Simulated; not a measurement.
# The crystal structure of YTe

YTe (space group Fm3̄m, No. 225); a = 6.138 Å. This is the relaxed structure, by r²SCAN with rVV10 dispersion.

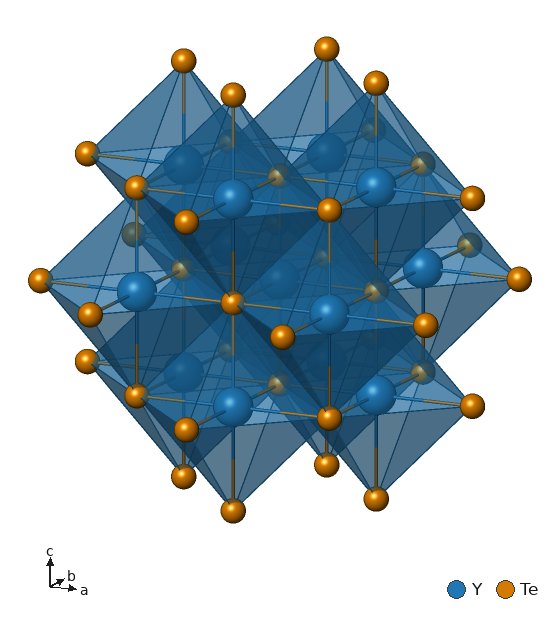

The Y atoms sit inside the shaded polyhedra. The frame is the conventional cell. Atoms beyond the cell are drawn where they complete the neighbours of those inside.

Around each Y lie six Te, at the corners of a regular octahedron, 3.07 Å away. The YTe₆ octahedra share edges and corners with one another. Each Te is bound to six Y. Taken together, the bonds run through the whole crystal in three dimensions.

The conventional cell holds 4 formula units in 231.2 Å³, which makes a density of 6.22 g/cm³.

Run time: 12 s on 4 threads of Arm Neoverse V1, shared host (cell relaxation, r2SCAN+rVV10, YTe, 2 atoms, k-mesh 10×10×10, cutoff 500 eV).
